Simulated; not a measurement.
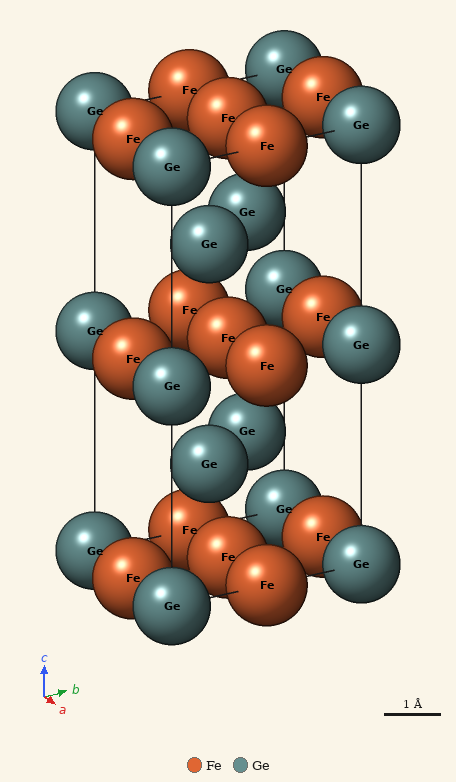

Figure 1. The input geometry (spheres-only view of the cell of the calculation, seen slightly off an axis).

# Geometry relaxation of FeGe (part 1 of 2)

The run: geometry relaxation of FeGe (P6/mmm, 12 atoms in the cell). Method and program: DFT PBE, scalar-relativistic, plane waves, PAW, spin-polarised.

The structure derives from a Materials Project entry. Figures and captions count atoms from 1; the log counts them from 0 in places.

The input:
```yaml
crystal:
  lattice:
    - [4.9576260621, 0.0, 0.0]
    - [-2.4788130311, 4.2934301123, 0.0]
    - [0.0, 0.0, 8.1164082292]
  atoms:
    - { symbol: Fe, position: [0.5, 0.0, 0.0], spin: 1.65 }
    - { symbol: Fe, position: [0.5, 0.5, 0.0], spin: 1.65 }
    - { symbol: Fe, position: [0.0, 0.5, 0.0], spin: 1.65 }
    - { symbol: Ge, position: [0.0, 0.0, 0.0] }
    - { symbol: Ge, position: [0.3333333333, 0.6666666667, 0.25] }
    - { symbol: Ge, position: [0.6666666667, 0.3333333333, 0.25] }
    - { symbol: Fe, position: [0.5, 0.0, 0.5], spin: -1.65 }
    - { symbol: Fe, position: [0.5, 0.5, 0.5], spin: -1.65 }
    - { symbol: Fe, position: [0.0, 0.5, 0.5], spin: -1.65 }
    - { symbol: Ge, position: [0.0, 0.0, 0.5] }
    - { symbol: Ge, position: [0.3333333333, 0.6666666667, 0.75] }
    - { symbol: Ge, position: [0.6666666667, 0.3333333333, 0.75] }
basis:
  ecutwfc: 420
  ecutrho_ratio: 4
kpoints:
  mp_grid: { grid: [10, 10, 6] }
hamiltonian:
  xc: pbe
scf:
  occupations: { method: gaussian, width: 0.05 }
  lower_state_search: "off"
output:
  forces: true
  stress: true
  eigenvalues: true
  populations: true
magnetization:
  spin_polarized: true
relax:
  f_tol: 0.01
  max_steps: 30
  cell: { stress_tol: 0.05 }
checkpoint:
  read: start.run
  write: ck
  compress: false
  write_wavefunctions: false
  write_every: 100000
```

Launch command:
```bash
dft run input.yaml --threads 4 --pin off --max-ram 10240MiB --backend cpu --events-out ev --progress --plain --runs-dir out
```

What the program printed:
```
Warning: checkpoint.read: spin seed differs: saved e98939bef12f…, current 7b6fcb737dd3…; the loaded state replaces the seed-built initial guess (but the starting_ns of a DFT+U solve that opens without the state's occupation matrices), so the run may converge into the producing seed's basin, or, where the symmetry group that follows from this deck's starting moments and starting_ns does not hold the saved magnetisation, lose that magnetisation at its first build. Where atoms have moved since the state was saved, this difference can also decide whether moments are moved with them. A self-consistent run of this deck without the state starts from its starting moments and, under a DFT+U term, its starting_ns
Engine: dft, aarch64-unknown-linux-gnu
Pseudopotentials: kind: paw
Pseudopotential: Fe, paw, valence charge 16, recommended cutoff 420 eV (normal), Fe.paw
Pseudopotential: Ge, paw, valence charge 14, recommended cutoff 420 eV (normal), Ge.paw
Functional definition: PBE
  parameter kappa = 0.804
  parameter beta = 0.06672455060314922
  exchange = pbe_x(kappa = kappa, mu = beta*pi^2/3)
  correlation = pbe_c(beta = beta)
Crystal: 12 atoms, lattice volume = 172.760 Å³
Basis set: ecut = 420 eV, 3369 PW (Γ), exchange–correlation on 72×72×120 points (8 copies of the dense FFT grid, shifted against one another)
Bands: 114, of which v1, the nominal top of the filled ones, is band 90 counted from 1 (89 counted from 0)
Symmetry: 24 space group operations
Space group: P6/mmm (ITA 191), of the structure as read, at distance tolerance 5.6e-5 Å
Magnetic group: BNS 191.242 (UNI 1472), of the structure as read, at distance tolerance 5.6e-5 Å
k-points: 56 of 600
Non-local potential: Fe, projectors of the file, l = 0: 3, l = 1: 2, l = 2: 3, l = 3: 1
Non-local potential: Ge, projectors of the file, l = 0: 2, l = 1: 2, l = 2: 3, l = 3: 1
PAW form: soft (Blöchl's): semilocal exchange-correlation on the pseudo side does not see the compensation charge
PAW one-centre angular grid: Fe, 590 points (default); XC on 64 Gauss nodes
PAW one-centre angular grid: Ge, 590 points (default); XC on 64 Gauss nodes
Initial density: read from a saved state, or passed on in memory by an earlier SCF of this step, an earlier step, the calling program or the single point that the run made first
Stability of the state it starts from, as read at its close in the collinear treatment: not read negative (Ritz values of 1 − χ₀K, real part plus size of imaginary part, from 0.48 to 0.48, by its mixing steps under the symmetry group of the SCF that read it); its run was given moments
Starting moments: Σ|m| = 9.9 μB on 6 of 12 sites; this step starts from the density that it was given
Initial wavefunctions: pseudopotential atomic-orbital guess
Functional: x = pbe(κ = 0.804, μ = 0.2195149727645171), c = pbe(β = 0.06672455060314922)
the translation (0, 0, 0.5) carries every atom to within crystal.symmetry.tolerance of an atom of its element with the starting moment reversed, but both spin channels are solved: the run starts from a saved state that isn't shown to keep it, or this solve from the single point that its walk made first
iter 1 solved again at ethr=2.16e-7 eV; its pass at ethr=3.10e-3 eV (dr2=3.88e-4 eV) is discarded
SCF iter   1: F=—  HF=-52654.335868 eV  |F-HF|=—  |Δ(HF+E_count)|=         —  Δρ=3.77e-4 (↑3.77e-4 ↓3.77e-4)  dr2=2.16e-4  dr2_m=1.72e-4  M=0.000 μB ∫|m|=9.846 μB  β_m=0.30  ethr=2.16e-7  ⟨swp⟩=3.2  Hψ=72509  notcnv=0
preconditioner: auto → Kerker (q_TF=auto, 2.747 Å⁻¹)  [metal: Δε(μ)=0.006 eV  Ē_g=16.705 eV  σ=0.050 eV  W_gap=0.07  n_scr=66 (ndim 8)  ℏωp=32.5 eV  f_vac=0.032  D(μ)=8.80/eV (n_scr^D=96)]
spin=Collinear: Kerker preconditioning applied to the charge; magnetization (m = ρ↑ − ρ↓) channel mixes plain (no charge-response kernel on spin).
SCF iter   2: F=—  HF=-52654.335902 eV  |F-HF|=—  |Δ(HF+E_count)|=   3.49e-5  Δρ=3.05e-4 (↑3.04e-4 ↓3.05e-4)  dr2=1.38e-4  dr2_m=1.13e-4  M=0.000 μB ∫|m|=9.848 μB  β_m=0.57  ethr=1.20e-7  ⟨swp⟩=1.0  Hψ=12768  notcnv=0
SCF iter   3: F=—  HF=-52654.335974 eV  |F-HF|=—  |Δ(HF+E_count)|=   7.20e-5  Δρ=1.59e-4 (↑1.59e-4 ↓1.59e-4)  dr2=1.34e-4  dr2_m=6.09e-6  M=-0.000 μB ∫|m|=9.855 μB  β_m=0.50  ethr=7.64e-8  ⟨swp⟩=2.0  Hψ=22380  notcnv=0
SCF iter   4: F=—  HF=-52654.335962 eV  |F-HF|=—  |Δ(HF+E_count)|=   1.22e-5  Δρ=5.35e-5 (↑5.26e-5 ↓5.35e-5)  dr2=5.70e-6  dr2_m=2.71e-6  M=0.000 μB ∫|m|=9.859 μB  β_m=0.75  ethr=7.45e-8  ⟨swp⟩=2.0  Hψ=15131  notcnv=0
SCF iter   5: F=—  HF=-52654.335855 eV  |F-HF|=—  |Δ(HF+E_count)|=   1.07e-4  Δρ=2.40e-5 (↑2.40e-5 ↓1.65e-5)  dr2=1.22e-6  dr2_m=4.38e-7  M=-0.000 μB ∫|m|=9.861 μB  β_m=0.83  ethr=3.17e-9  ⟨swp⟩=2.0  Hψ=20060  notcnv=0
SCF iter   6: F=—  HF=-52654.335856 eV  |F-HF|=—  |Δ(HF+E_count)|=   1.14e-6  Δρ=5.23e-5 (↑4.64e-5 ↓5.23e-5)  dr2=2.36e-5  dr2_m=6.39e-7  M=0.002 μB ∫|m|=9.861 μB  β_m=0.58  ethr=6.76e-10  ⟨swp⟩=2.0  Hψ=20976  notcnv=0  recentre
SCF iter   7: F=—  HF=-52654.335855 eV  |F-HF|=—  |Δ(HF+E_count)|=   6.47e-7  Δρ=1.70e-5 (↑1.70e-5 ↓1.22e-5)  dr2=1.98e-6  dr2_m=7.15e-8  M=-0.000 μB ∫|m|=9.861 μB  β_m=0.55  ethr=6.76e-10  ⟨swp⟩=2.4  Hψ=18924  notcnv=0
SCF iter   8: F=-52654.335855 eV  HF=-52654.335855 eV  |F-HF|=2.89e-9  |Δ(HF+E_count)|=   2.94e-8  Δρ=3.53e-6 (↑3.53e-6 ↓3.50e-6)  dr2=8.68e-8  dr2_m=3.90e-9  M=-0.000 μB ∫|m|=9.862 μB  ethr=5.56e-11  ⟨swp⟩=2.7  Hψ=37381  notcnv=0
SCF 1 converged in 8 iterations: F = -52654.335855 eV  dr2 = 8.68e-8
  greatest PAW one-centre occupation: 1.001 electrons in one spin orbital (limit 2), on the Fe atom at site 8 (counted from 0), in its partial waves of l = 1
relax step   1: F+E_penalty+E_count = -52654.33585546 eV  Δ(F+E_penalty+E_count) = +0.000e0 eV  max|allowed force component| = 2.950e-6 eV/Å  Δτ_max = 0.0000 Å  P = +0.125 GPa  Ω = 172.760 Å³  (8 SCF iters, dr2 threshold 1.00e-7 eV, accepted)
Crystal: 12 atoms, lattice volume = 172.860 Å³
Initial density: handed on by an earlier stage of this run
Initial wavefunctions: those handed on with the density
the translation (0, 0, 0.5) carries every atom to within crystal.symmetry.tolerance of an atom of its element with the starting moment reversed, but both spin channels are solved: the run starts from a saved state that isn't shown to keep it, or this solve from the single point that its walk made first
iter 1 solved again at ethr=1.25e-8 eV; its pass at ethr=3.10e-3 eV (dr2=2.24e-5 eV) is discarded
SCF iter   1: F=—  HF=-52654.335904 eV  |F-HF|=—  |Δ(HF+E_count)|=         —  Δρ=5.64e-5 (↑5.64e-5 ↓5.62e-5)  dr2=2.29e-5  dr2_m=2.53e-6  M=-0.000 μB ∫|m|=9.865 μB  β_m=0.30  ethr=1.25e-8  ⟨swp⟩=2.0  Hψ=46504  notcnv=0
preconditioner: auto → Kerker (q_TF=auto, 2.747 Å⁻¹)  [metal: Δε(μ)=0.011 eV  Ē_g=16.702 eV  σ=0.050 eV  W_gap=0.12  n_scr=66 (ndim 8)  ℏωp=32.4 eV  f_vac=0.034  D(μ)=8.83/eV (n_scr^D=96)]
spin=Collinear: Kerker preconditioning applied to the charge; magnetization (m = ρ↑ − ρ↓) channel mixes plain (no charge-response kernel on spin).
SCF iter   2: F=—  HF=-52654.335903 eV  |F-HF|=—  |Δ(HF+E_count)|=   1.65e-6  Δρ=4.29e-5 (↑4.27e-5 ↓4.29e-5)  dr2=1.14e-5  dr2_m=1.31e-6  M=0.000 μB ∫|m|=9.865 μB  β_m=0.62  ethr=1.25e-8  ⟨swp⟩=1.0  Hψ=12768  notcnv=0
SCF iter   3: F=—  HF=-52654.335903 eV  |F-HF|=—  |Δ(HF+E_count)|=   1.57e-7  Δρ=5.50e-5 (↑5.50e-5 ↓4.99e-5)  dr2=2.11e-5  dr2_m=2.71e-7  M=-0.000 μB ∫|m|=9.866 μB  β_m=0.47  ethr=6.35e-9  ⟨swp⟩=2.0  Hψ=21835  notcnv=0
SCF iter   4: F=—  HF=-52654.335900 eV  |F-HF|=—  |Δ(HF+E_count)|=   2.41e-6  Δρ=1.71e-5 (↑1.71e-5 ↓9.24e-6)  dr2=1.09e-6  dr2_m=1.21e-7  M=0.000 μB ∫|m|=9.865 μB  β_m=0.71  ethr=6.35e-9  ⟨swp⟩=2.0  Hψ=15200  notcnv=0
SCF iter   5: F=—  HF=-52654.335901 eV  |F-HF|=—  |Δ(HF+E_count)|=   3.60e-7  Δρ=4.12e-5 (↑2.91e-5 ↓4.12e-5)  dr2=1.19e-5  dr2_m=3.58e-7  M=-0.001 μB ∫|m|=9.865 μB  β_m=0.71  ethr=6.06e-10  ⟨swp⟩=2.0  Hψ=15634  notcnv=0
SCF iter   6: F=—  HF=-52654.335900 eV  |F-HF|=—  |Δ(HF+E_count)|=   2.73e-7  Δρ=9.33e-6 (↑9.33e-6 ↓3.13e-6)  dr2=3.63e-7  dr2_m=2.29e-8  M=0.000 μB ∫|m|=9.865 μB  β_m=0.69  ethr=6.06e-10  ⟨swp⟩=2.0  Hψ=15544  notcnv=0
SCF iter   7: F=-52654.335900 eV  HF=-52654.335900 eV  |F-HF|=5.82e-11  |Δ(HF+E_count)|=   1.61e-8  Δρ=1.70e-6 (↑1.70e-6 ↓1.10e-6)  dr2=9.38e-9  dr2_m=1.77e-9  M=0.000 μB ∫|m|=9.865 μB  ethr=4.54e-11  ⟨swp⟩=2.1  Hψ=36778  notcnv=0
SCF 2 converged in 7 iterations: F = -52654.335900 eV  dr2 = 9.38e-9
  greatest PAW one-centre occupation: 1.001 electrons in one spin orbital (limit 2), on the Fe atom at site 2 (counted from 0), in its partial waves of l = 1
relax step   2: F+E_penalty+E_count = -52654.33590027 eV  Δ(F+E_penalty+E_count) = -4.481e-5 eV  max|allowed force component| = 1.173e-5 eV/Å  Δτ_max = 0.0000 Å  P = +0.030 GPa  Ω = 172.860 Å³  energy of the carried Pulay correction = -4.249e-5 eV  (7 SCF iters, dr2 threshold 8.18e-8 eV, accepted)
Crystal: 12 atoms, lattice volume = 172.893 Å³
Basis set: ecut = 420 eV, 3405 PW (Γ), exchange–correlation on 72×72×120 points (8 copies of the dense FFT grid, shifted against one another)
the translation (0, 0, 0.5) carries every atom to within crystal.symmetry.tolerance of an atom of its element with the starting moment reversed, but both spin channels are solved: the run starts from a saved state that isn't shown to keep it, or this solve from the single point that its walk made first
iter 1 solved again at ethr=2.11e-9 eV; its pass at ethr=3.10e-3 eV (dr2=3.80e-6 eV) is discarded
SCF iter   1: F=—  HF=-52654.335897 eV  |F-HF|=—  |Δ(HF+E_count)|=         —  Δρ=2.71e-5 (↑2.71e-5 ↓2.70e-5)  dr2=4.19e-6  dr2_m=5.48e-7  M=0.000 μB ∫|m|=9.865 μB  β_m=0.30  ethr=2.11e-9  ⟨swp⟩=2.4  Hψ=46648  notcnv=0
preconditioner: auto → Kerker (q_TF=auto, 2.747 Å⁻¹)  [metal: Δε(μ)=0.010 eV  Ē_g=16.700 eV  σ=0.050 eV  W_gap=0.11  n_scr=66 (ndim 8)  ℏωp=32.4 eV  f_vac=0.034  D(μ)=8.84/eV (n_scr^D=96)]
spin=Collinear: Kerker preconditioning applied to the charge; magnetization (m = ρ↑ − ρ↓) channel mixes plain (no charge-response kernel on spin).
SCF iter   2: F=—  HF=-52654.335896 eV  |F-HF|=—  |Δ(HF+E_count)|=   1.75e-7  Δρ=2.19e-5 (↑2.14e-5 ↓2.19e-5)  dr2=2.14e-6  dr2_m=3.68e-7  M=-0.000 μB ∫|m|=9.865 μB  β_m=0.65  ethr=2.11e-9  ⟨swp⟩=1.0  Hψ=12768  notcnv=0
SCF iter   3: F=—  HF=-52654.335897 eV  |F-HF|=—  |Δ(HF+E_count)|=   5.03e-7  Δρ=3.89e-5 (↑2.92e-5 ↓3.89e-5)  dr2=9.53e-6  dr2_m=1.84e-7  M=0.001 μB ∫|m|=9.865 μB  β_m=0.49  ethr=1.19e-9  ⟨swp⟩=2.0  Hψ=22326  notcnv=0  recentre
SCF iter   4: F=—  HF=-52654.335897 eV  |F-HF|=—  |Δ(HF+E_count)|=   4.35e-7  Δρ=3.20e-5 (↑2.43e-5 ↓3.20e-5)  dr2=7.45e-6  dr2_m=2.47e-7  M=-0.001 μB ∫|m|=9.864 μB  β_m=0.36  ethr=1.19e-9  ⟨swp⟩=2.0  Hψ=21280  notcnv=0
SCF iter   5: F=—  HF=-52654.335896 eV  |F-HF|=—  |Δ(HF+E_count)|=   1.94e-7  Δρ=1.15e-5 (↑1.15e-5 ↓5.10e-6)  dr2=2.72e-7  dr2_m=7.01e-8  M=0.000 μB ∫|m|=9.864 μB  β_m=0.50  ethr=1.19e-9  ⟨swp⟩=1.1  Hψ=12784  notcnv=0
SCF iter   6: F=—  HF=-52654.335896 eV  |F-HF|=—  |Δ(HF+E_count)|=   3.54e-8  Δρ=3.38e-6 (↑2.36e-6 ↓3.38e-6)  dr2=3.63e-8  dr2_m=7.84e-9  M=-0.000 μB ∫|m|=9.864 μB  β_m=0.54  ethr=1.51e-10  ⟨swp⟩=1.5  Hψ=13761  notcnv=0
SCF iter   7: F=-52654.335896 eV  HF=-52654.335896 eV  |F-HF|=1.27e-9  |Δ(HF+E_count)|=   2.38e-9  Δρ=1.25e-6 (↑1.25e-6 ↓7.49e-7)  dr2=4.33e-9  dr2_m=8.82e-10  M=0.000 μB ∫|m|=9.864 μB  ethr=3.79e-12  ⟨swp⟩=2.8  Hψ=42325  notcnv=0
SCF 3 converged in 7 iterations: F = -52654.335896 eV  dr2 = 4.33e-9
  greatest PAW one-centre occupation: 1.001 electrons in one spin orbital (limit 2), on the Fe atom at site 1 (counted from 0), in its partial waves of l = 1
relax step   3: F+E_penalty+E_count = -52654.33589639 eV  Δ(F+E_penalty+E_count) = +3.877e-6 eV  max|allowed force component| = 1.491e-6 eV/Å  Δτ_max = 0.0000 Å  P = -0.005 GPa  Ω = 172.893 Å³  energy of the carried Pulay correction = -5.707e-5 eV  (7 SCF iters, dr2 threshold 6.82e-9 eV, accepted)
Initial wavefunctions: pseudopotential atomic-orbital guess (no wavefunctions were taken with the density)
the translation (0, 0, 0.5) carries every atom to within crystal.symmetry.tolerance of an atom of its element with the starting moment reversed, but both spin channels are solved: the run starts from a saved state that isn't shown to keep it, or this solve from the single point that its walk made first
iter 1 solved again at ethr=1.82e-7 eV; its pass at ethr=3.10e-3 eV (dr2=3.27e-4 eV) is discarded
SCF iter   1: F=—  HF=-52654.330660 eV  |F-HF|=—  |Δ(HF+E_count)|=         —  Δρ=3.54e-4 (↑3.54e-4 ↓3.54e-4)  dr2=2.45e-5  dr2_m=5.34e-7  M=0.000 μB ∫|m|=9.863 μB  β_m=0.30  ethr=1.82e-7  ⟨swp⟩=3.5  Hψ=72666  notcnv=0
preconditioner: auto → Kerker (q_TF=auto, 2.747 Å⁻¹)  [metal: Δε(μ)=0.007 eV  Ē_g=16.701 eV  σ=0.050 eV  W_gap=0.08  n_scr=66 (ndim 8)  ℏωp=32.4 eV  f_vac=0.034  D(μ)=8.83/eV (n_scr^D=96)]
spin=Collinear: Kerker preconditioning applied to the charge; magnetization (m = ρ↑ − ρ↓) channel mixes plain (no charge-response kernel on spin).
SCF iter   2: F=—  HF=-52654.333420 eV  |F-HF|=—  |Δ(HF+E_count)|=   2.76e-3  Δρ=2.49e-4 (↑2.49e-4 ↓2.49e-4)  dr2=1.00e-5  dr2_m=1.09e-7  M=-0.000 μB ∫|m|=9.864 μB  β_m=0.49  ethr=1.36e-8  ⟨swp⟩=2.0  Hψ=16316  notcnv=0
SCF iter   3: F=—  HF=-52654.335308 eV  |F-HF|=—  |Δ(HF+E_count)|=   1.89e-3  Δρ=1.24e-4 (↑1.24e-4 ↓1.24e-4)  dr2=3.10e-6  dr2_m=2.91e-8  M=0.000 μB ∫|m|=9.864 μB  β_m=0.61  ethr=5.58e-9  ⟨swp⟩=2.0  Hψ=16720  notcnv=0
SCF iter   4: F=—  HF=-52654.335939 eV  |F-HF|=—  |Δ(HF+E_count)|=   6.31e-4  Δρ=2.48e-5 (↑2.48e-5 ↓2.03e-5)  dr2=3.23e-6  dr2_m=8.29e-8  M=-0.001 μB ∫|m|=9.864 μB  β_m=0.56  ethr=1.72e-9  ⟨swp⟩=2.0  Hψ=16279  notcnv=0
SCF iter   5: F=—  HF=-52654.335944 eV  |F-HF|=—  |Δ(HF+E_count)|=   4.94e-6  Δρ=2.60e-5 (↑2.15e-5 ↓2.60e-5)  dr2=4.92e-6  dr2_m=1.24e-7  M=0.001 μB ∫|m|=9.864 μB  β_m=0.42  ethr=1.72e-9  ⟨swp⟩=1.0  Hψ=12768  notcnv=0
SCF iter   6: F=—  HF=-52654.335947 eV  |F-HF|=—  |Δ(HF+E_count)|=   2.33e-6  Δρ=8.41e-6 (↑6.39e-6 ↓8.41e-6)  dr2=4.91e-7  dr2_m=1.29e-8  M=0.000 μB ∫|m|=9.864 μB  β_m=0.60  ethr=1.72e-9  ⟨swp⟩=1.0  Hψ=12768  notcnv=0
SCF iter   7: F=—  HF=-52654.335947 eV  |F-HF|=—  |Δ(HF+E_count)|=   2.91e-7  Δρ=2.95e-6 (↑2.44e-6 ↓2.95e-6)  dr2=7.53e-8  dr2_m=1.40e-9  M=0.000 μB ∫|m|=9.864 μB  β_m=0.61  ethr=2.73e-10  ⟨swp⟩=1.0  Hψ=12768  notcnv=0
SCF iter   8: F=—  HF=-52654.335947 eV  |F-HF|=—  |Δ(HF+E_count)|=   1.00e-8  Δρ=9.07e-7 (↑9.07e-7 ↓8.95e-7)  dr2=7.35e-9  dr2_m=2.94e-10  M=-0.000 μB ∫|m|=9.864 μB  β_m=0.80  ethr=4.18e-11  ⟨swp⟩=1.2  Hψ=12788  notcnv=0
SCF iter   9: F=—  HF=-52654.335939 eV  |F-HF|=—  |Δ(HF+E_count)|=   7.96e-6  Δρ=8.30e-7 (↑3.64e-7 ↓8.30e-7)  dr2=2.93e-9  dr2_m=2.82e-10  M=-0.000 μB ∫|m|=9.864 μB  β_m=0.84  ethr=4.08e-12  ⟨swp⟩=3.0  Hψ=23516  notcnv=0
SCF iter  10: F=—  HF=-52654.335939 eV  |F-HF|=—  |Δ(HF+E_count)|=   1.24e-9  Δρ=5.90e-7 (↑5.90e-7 ↓1.70e-7)  dr2=1.45e-9  dr2_m=9.39e-11  M=0.000 μB ∫|m|=9.864 μB  β_m=0.92  ethr=1.63e-12  ⟨swp⟩=2.0  Hψ=15637  notcnv=0
SCF iter  11: F=—  HF=-52654.335939 eV  |F-HF|=—  |Δ(HF+E_count)|=  8.73e-11  Δρ=3.66e-7 (↑1.62e-7 ↓3.66e-7)  dr2=6.51e-10  dr2_m=2.80e-11  M=0.000 μB ∫|m|=9.864 μB  β_m=0.88  ethr=1.00e-12  ⟨swp⟩=1.2  Hψ=12788  notcnv=0
SCF iter  12: F=—  HF=-52654.335939 eV  |F-HF|=—  |Δ(HF+E_count)|=  3.64e-11  Δρ=2.51e-7 (↑2.51e-7 ↓2.19e-7)  dr2=3.54e-10  dr2_m=1.80e-12  M=0.000 μB ∫|m|=9.864 μB  β_m=0.62  ethr=1.00e-12  ⟨swp⟩=1.1  Hψ=12802  notcnv=0
SCF iter  13: F=-52654.335939 eV  HF=-52654.335939 eV  |F-HF|=2.91e-11  |Δ(HF+E_count)|=  1.46e-11  Δρ=6.93e-8 (↑4.76e-8 ↓6.93e-8)  dr2=2.16e-11  dr2_m=7.33e-13  M=0.000 μB ∫|m|=9.864 μB  ethr=1.00e-12  ⟨swp⟩=2.5  Hψ=36316  notcnv=0
SCF 4 converged in 13 iterations: F = -52654.335939 eV  dr2 = 2.16e-11
  greatest PAW one-centre occupation: 1.001 electrons in one spin orbital (limit 2), on the Fe atom at site 6 (counted from 0), in its partial waves of l = 1
relax step   4: F+E_penalty+E_count = -52654.33593899 eV  Δ(F+E_penalty+E_count) = -4.260e-5 eV  max|allowed force component| = 8.822e-6 eV/Å  Δτ_max = 0.0000 Å  P = -0.005 GPa  Ω = 172.893 Å³  stress off target by 1.08e-2 GPa  SCF on the basis re-selected at this cell (its energy is not comparable with the rows above)  (13 SCF iters)
```

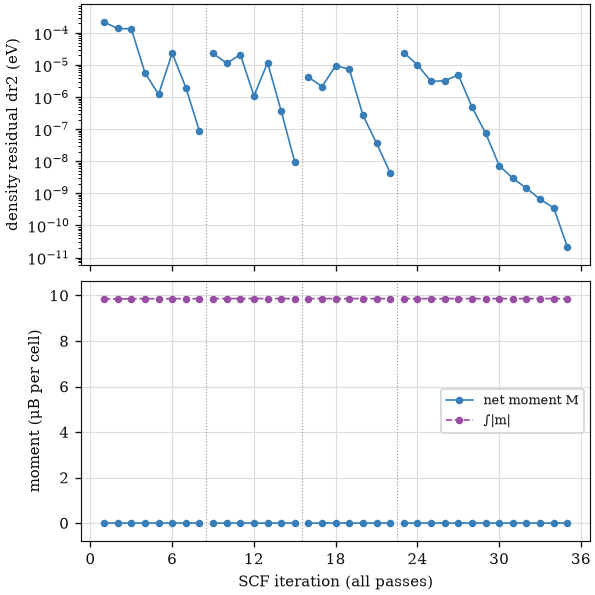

Figure 2. Convergence of the self-consistent field: density residual dr2 and magnetic moment against the SCF iteration. The dotted lines part the SCF passes of the relaxation: geometry steps, rejected trials and re-solves on a re-selected basis. The passes take 8, 7, 7 and 13 iterations. The net moment stays at 0.0 μB per cell.

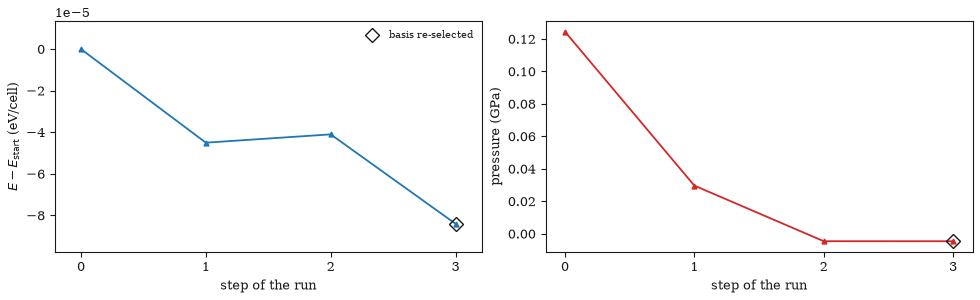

Figure 3. Progress of the relaxation, step by step (the first geometry is step 0 here and step 1 in the log). No atom moves by more than 0.005 Å relative to the cell. Over 2 geometry steps the energy falls by next to nothing (0.0 meV per cell of the calculation). The pressure goes from 0.12 to 0.00 GPa. A last SCF at the same geometry on a re-selected plane-wave basis shifts the energy by next to nothing (0.0 meV per cell of the calculation).

Cost: the PBE cell relaxation behind this (12 atoms in its input) needed 2.7 min (wall time) on 4 threads of Arm Neoverse V1, with a peak memory of 1.8 GiB. The host was shared, and the program was a development build.
